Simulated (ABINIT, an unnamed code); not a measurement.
## A GW chain in ABINIT: P2Ru (Pnnm)

Wanted: ground state, empty states, screening and self-energy for P2Ru (Pnnm).

Calculated with ABINIT 10.8.3; LDA and many-body steps on it, plane waves.

### 1. Starting point

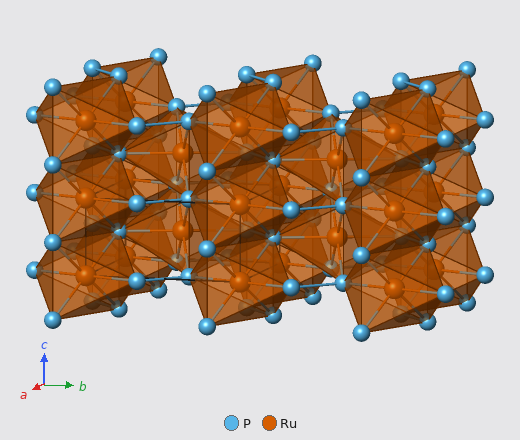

Start, viewed slightly off an axis; phosphorus blue, ruthenium orange. 1×2×2 cells are drawn. Some periodic images of atoms are drawn too.

Coordinates:

```cif
data_structure
_symmetry_space_group_name_H-M 'Pnnm'
_symmetry_Int_Tables_number 58
_cell_length_a 5.1169
_cell_length_b 5.8915
_cell_length_c 2.8709
_cell_angle_alpha 90.000
_cell_angle_beta 90.000
_cell_angle_gamma 90.000
_cell_volume 86.55
loop_
_atom_site_label
_atom_site_type_symbol
_atom_site_symmetry_multiplicity
_atom_site_Wyckoff_symbol
_atom_site_fract_x
_atom_site_fract_y
_atom_site_fract_z
_atom_site_occupancy
P1 P 4 g 0.16170 0.37270 0.00000 1
Ru1 Ru 2 a 0.00000 0.00000 0.00000 1
```

The cell and positions come from the Crystallography Open Database and are kept as given unless a step says otherwise.

### 2. Ground state

This step: ABINIT 10.8.3; DFT, LDA, plane waves, norm-conserving pseudopotentials.

The ground-state density comes first.

Input file run.abi:

```
acell 3*1.0 Angstrom
rprim 
  5.116900000000 0.000000000000 0.000000000000
  0.000000000000 5.891500000000 0.000000000000
  0.000000000000 0.000000000000 2.870900000000
ntypat 2
znucl 15 44
natom 6
typat 1 1 1 1 2 2
xred 
  0.161700000000 0.372700000000 0.000000000000
  0.838300000000 0.627300000000 0.000000000000
  0.661700000000 0.127300000000 0.500000000000
  0.338300000000 0.872700000000 0.500000000000
  0.000000000000 -0.000000000000 0.000000000000
  0.500000000000 0.500000000000 0.500000000000
pp_dirpath "pseudos"
pseudos "P.upf, Ru.upf"
ecut 40
ngkpt 4 4 8
nshiftk 1
shiftk 0 0 0
kptopt 1
chksymbreak 0
nband 33
occopt 1
tolvrs 1e-10
nstep 60
prtwf 0
optforces 0
optstress 0
indata_prefix "in"
outdata_prefix "out"
tmpdata_prefix "tmp"
```

Run with:

```sh
$ OMP_NUM_THREADS=1 mpirun -n 8 abinit run.abi > log
```

Numbers of over 12 decimals in the logs are rounded to 6 here.

What it wrote:

```text
.Version 10.8.3 of ABINIT. v10.8.2 released Aug 2026.

 Symmetries : space group Pn n m (# 58); Bravais oP (primitive ortho.)
================================================================================
 Values of the parameters that define the memory need of the present run
     intxc =       0    ionmov =       0      iscf =       7    lmnmax =       6
     lnmax =       6     mgfft =      64  mpssoang =       3    mqgrid =    3170
     natom =       6  nloc_mem =       1    nspden =       1   nspinor =       1
    nsppol =       1      nsym =       8    n1xccc =    2501    ntypat =       2
    occopt =       1   xclevel =       1
-    mband =          33        mffmem =           1         mkmem =           6
       mpw =        7082          nfft =      122880          nkpt =          45
================================================================================
  Rough estimation (10% accuracy) of disk space for files :
================================================================================

--------------------------------------------------------------------------------
------------- Echo of variables that govern the present computation ------------
--------------------------------------------------------------------------------
 -outvars: echo values of preprocessed input variables --------
            acell      1.8897261259E+00  1.8897261259E+00  1.8897261259E+00 Bohr

      chksymbreak           0
             ecut      4.00000000E+01 Hartree
-          fftalg         312

              ixc       -1012
              kpt      0.00000000E+00  0.00000000E+00  0.00000000E+00
                       2.50000000E-01  0.00000000E+00  0.00000000E+00
                       5.00000000E-01  0.00000000E+00  0.00000000E+00
                       0.00000000E+00  2.50000000E-01  0.00000000E+00
                       2.50000000E-01  2.50000000E-01  0.00000000E+00
                       5.00000000E-01  2.50000000E-01  0.00000000E+00
                       0.00000000E+00  5.00000000E-01  0.00000000E+00
                       2.50000000E-01  5.00000000E-01  0.00000000E+00
                       5.00000000E-01  5.00000000E-01  0.00000000E+00
   [... 34 further rows ...]
                       2.50000000E-01  5.00000000E-01  5.00000000E-01
                       5.00000000E-01  5.00000000E-01  5.00000000E-01
         kptrlatt        4    0    0      0    4    0      0    0    8
          kptrlen      3.86781585E+01
P           mkmem           6
            natom           6
            nband          33
            ngfft          60      64      32
             nkpt          45
            nstep          60
             nsym           8
           ntypat           2
              occ      2.000000  2.000000  2.000000  2.000000  2.000000  2.000000
                       2.000000  2.000000  2.000000  2.000000  2.000000  2.000000
                       2.000000  2.000000  2.000000  2.000000  2.000000  2.000000
                       2.000000  2.000000  2.000000  2.000000  2.000000  2.000000
                       2.000000  2.000000  0.000000  0.000000  0.000000  0.000000
[...]
optforces           0
        optstress           0
            prtwf           0
            rprim      5.1169000000E+00  0.0000000000E+00  0.0000000000E+00
[...]
spgroup          58

           tolvrs      1.00000000E-10

             xred      1.6170000000E-01  3.7270000000E-01  0.0000000000E+00
[...]
znucl       15.00000   44.00000

================================================================================

 chkinp: Checking input parameters for consistency.

================================================================================
== DATASET  1 ==================================================================
-   mpi_nproc: 8, omp_nthreads: 1 (-1 if OMP is not activated)

--- !DatasetInfo
iteration_state: {dtset: 1, }
dimensions: {natom: 6, nkpt: 45, mband: 33, nsppol: 1, nspinor: 1, nspden: 1, mpw: 7082, }
cutoff_energies: {ecut:  40.0, pawecutdg:  -1.0, }
electrons: {nelect:   5.20000000E+01, charge:   0.00000000E+00, occopt:   1.00000000E+00, tsmear:   1.00000000E-02, }

 Real(R)+Recip(G) space primitive vectors, cartesian coordinates (Bohr,Bohr^-1):
 R(1)=  9.6695396  0.0000000  0.0000000  G(1)=  0.1034175  0.0000000  0.0000000
 R(2)=  0.0000000 11.1333215  0.0000000  G(2)=  0.0000000  0.0898205  0.0000000
 R(3)=  0.0000000  0.0000000  5.4252147  G(3)=  0.0000000  0.0000000  0.1843245
 Unit cell volume ucvol=  5.8404657E+02 bohr^3
 Angles (23,13,12)=  9.00000000E+01  9.00000000E+01  9.00000000E+01 degrees

 getcut: wavevector=  0.0000  0.0000  0.0000  ngfft=  60  64  32
         ecut(hartree)=     40.000   => boxcut(ratio)=   2.01911

--- Pseudopotential description ------------------------------------------------
- P Generated using ONCVPSP code by D. R. Hamann
- 15.00000   5.00000  180309                  znucl, zion, pspdat
12 -1012 2 -1 1298                            pspcod,pspxc,lmax,lloc,mmax
     nproj     2     2     2
  pspatm : epsatm=    7.03163270
         --- l  ekb(1:nproj) -->
[...]
pspatm: atomic psp has been read  and splines computed

- Ru Generated using ONCVPSP code by D. R. Hamann
- 44.00000  16.00000  180309                  znucl, zion, pspdat
12 -1012 2 -1 1548                            pspcod,pspxc,lmax,lloc,mmax
     nproj     2     2     2
  pspatm : epsatm=   20.30498890
         --- l  ekb(1:nproj) -->
[...]
pspatm: atomic psp has been read  and splines computed

   3.57429845E+03                                ecore*ucvol(ha*bohr**3)
--------------------------------------------------------------------------------

_setup2: Arith. and geom. avg. npw (full set) are    7057.367    7057.361

================================================================================

--- !BeginCycle
iteration_state: {dtset: 1, }
solver: {iscf: 7, nstep: 60, nline: 4, wfoptalg: 0, }
tolerances: {tolvrs: 1.00E-10, }

     iter   Etot(hartree)      deltaE(h)  residm     vres2
 ETOT  1  -229.69447762610    -2.297E+02 9.023E-02 1.502E+03
 ETOT  2  -228.20661090500     1.488E+00 6.776E-02 1.113E+04
 ETOT  3  -230.20997366728    -2.003E+00 7.383E-03 1.758E+02
 ETOT  4  -230.24010816391    -3.013E-02 5.804E-03 2.348E+00
 ETOT  5  -230.24037744924    -2.693E-04 1.028E-03 9.686E-01
 ETOT  6  -230.24052638893    -1.489E-04 8.248E-04 2.054E-02
 ETOT  7  -230.24053100110    -4.612E-06 5.496E-04 2.063E-04
 ETOT  8  -230.24053102460    -2.349E-08 1.286E-03 3.393E-05
 ETOT  9  -230.24053102956    -4.958E-09 7.647E-04 4.250E-07
 ETOT 10  -230.24053102962    -6.230E-11 1.466E-03 2.076E-09
 ETOT 11  -230.24053102962    -4.860E-12 6.276E-04 3.101E-10
 ETOT 12  -230.24053102962     2.444E-12 1.011E-03 4.274E-13

 At SCF step   12       vres2   =  4.27E-13 < tolvrs=  1.00E-10 =>converged.

--- !ResultsGS
iteration_state: {dtset: 1, }
comment   : Summary of ground state results
lattice_vectors:
- [  9.6695396,   0.0000000,   0.0000000, ]
- [  0.0000000,  11.1333215,   0.0000000, ]
- [  0.0000000,   0.0000000,   5.4252147, ]
lattice_lengths: [   9.66954,   11.13332,    5.42521, ]
lattice_angles: [ 90.000,  90.000,  90.000, ] # degrees, (23, 13, 12)
lattice_volume:   5.8404657E+02
convergence: {deltae:  2.444E-12, res2:  4.274E-13, residm:  1.011E-03, diffor:  0.000E+00, }
etotal    :  -2.30240531E+02
entropy   :   0.00000000E+00
fermie    :   3.85960023E-01
cartesian_stress_tensor: null
pressure_GPa: null
xred      :
- [  1.6170E-01,   3.7270E-01,   0.0000E+00,  P]
- [  8.3830E-01,   6.2730E-01,   0.0000E+00,  P]
- [  6.6170E-01,   1.2730E-01,   5.0000E-01,  P]
- [  3.3830E-01,   8.7270E-01,   5.0000E-01,  P]
- [  0.0000E+00,   0.0000E+00,   0.0000E+00, Ru]
- [  5.0000E-01,   5.0000E-01,   5.0000E-01, Ru]
cartesian_forces: null
force_length_stats: {min: null, max: null, mean: null, }

 Integrated electronic density in atomic spheres:
 ------------------------------------------------
 Atom  Sphere_radius  Integrated_density
[...]
================================================================================

 ----iterations are completed or convergence reached----

 Mean square residual over all n,k,spin=   12.066E-07; max=  10.114E-04
 reduced coordinates (array xred) for    6 atoms
[...]
0.838300000000      0.627300000000      0.000000000000
       0.661700000000      0.127300000000      0.500000000000
       0.338300000000      0.872700000000      0.500000000000
       0.000000000000      0.000000000000      0.000000000000
       0.500000000000      0.500000000000      0.500000000000
 rms dE/dt=  0.0000E+00; max dE/dt=  0.0000E+00; dE/dt below (all hartree)
    1       0.000000000000      0.000000000000      0.000000000000
    2       0.000000000000      0.000000000000      0.000000000000
    3       0.000000000000      0.000000000000      0.000000000000
    4       0.000000000000      0.000000000000      0.000000000000
    5       0.000000000000      0.000000000000      0.000000000000
    6       0.000000000000      0.000000000000      0.000000000000

 cartesian coordinates (angstrom) at end:
    1      0.827403     2.195762     0.000000
    2      4.289497     3.695738     0.000000
    3      3.385853     0.749988     1.435450
    4      1.731047     5.141512     1.435450
    5      0.000000     0.000000     0.000000
    6      2.558450     2.945750     1.435450
 length scales=  1.889726125908  1.889726125908  1.889726125908 bohr
              =  1.000000000000  1.000000000000  1.000000000000 angstroms
 prteigrs : about to open file out_EIG
 Fermi (or HOMO) energy (hartree) =   0.38596   Average Vxc (hartree)=  -0.45214
 Eigenvalues (hartree) for nkpt=  45  k points:
 kpt#   1, nband= 33, wtk=  0.00781, kpt=  0.0000  0.0000  0.0000 (reduced coord)
  -2.26663   -2.26661   -1.17258   -1.17244   -1.16671   -1.16667   -1.16095   -1.16069
  -0.12940   -0.05983    0.02919    0.05055    0.14242    0.18296    0.20205    0.23405
   0.24857    0.27797    0.27806    0.30030    0.30917    0.31183    0.34143    0.35529
   0.36643    0.37620    0.44352    0.49904    0.51290    0.53157    0.55938    0.60069
   0.62831
 prteigrs : prtvol=0 or 1, do not print more k-points.

--- !EnergyTerms
iteration_state     : {dtset: 1, }
comment             : Components of total free energy in Hartree
kinetic             :  7.56357490512058E+01
hartree             :  5.42712203063511E+01
xc                  : -4.24696117696704E+01
Ewald energy        : -1.61580760231594E+02
psp_core            :  6.11988601609531E+00
local_psp           : -1.81502982931442E+02
non_local_psp       :  1.92859685294340E+01
total_energy        : -2.30240531029620E+02
total_energy_eV     : -6.26516401932676E+03
band_energy         : -1.53639148956501E+01

== END DATASET(S) ==============================================================
================================================================================

 -outvars: echo values of variables after computation  --------
           etotal     -2.3024053103E+02
            nband          33
             nkpt          45
          spgroup          58
 [... the other variables as echoed above ...]

 Calculation completed.
```

Wall time 71 s (8 MPI ranks of Intel Xeon Platinum 8375C at 2.90GHz (Ice Lake), shared host); peak memory 0.89 GiB; 9.5 min of CPU time.

Numbers from this step:

```yaml
total_energy: -6265.1640 eV
gap: 0.4607 eV
k_of_the_valence_top: 0, 0.5, 0.5
k_of_the_conduction_bottom: 0, 0, 0.25
least_direct_gap: 0.9486 eV
```

The gap is indirect, with the least direct gap 0.49 eV higher.

(Part 1 of 3 ends here.)

[Paths, hosts, dates, memory and timing lines, banners, echoed tables and standing remarks are left out of the program output.]

[Logs are printed without paths, hosts, clocks, repeated set-up lines and the standing remarks that a program may print on its own settings, such as how far it seeks lower states.]

[Runs of the session that timed out or met a known fault of the program may be left out.]

[Hosts, paths, dates, database ids (printed as entryN), source tags and the programs' standing remarks are cut or masked in the printed files.]

[G0W0 gaps are taken among the corrected bands and points alone; a level outside them can change the order at an edge.]

[Where the unnamed code stands beside ABINIT at settings called matched, ABINIT's density can come from a denser mesh and the files from another edition; pairs whose starting gaps differed by over 0.03 eV were left out, so agreement reads better than it is.]
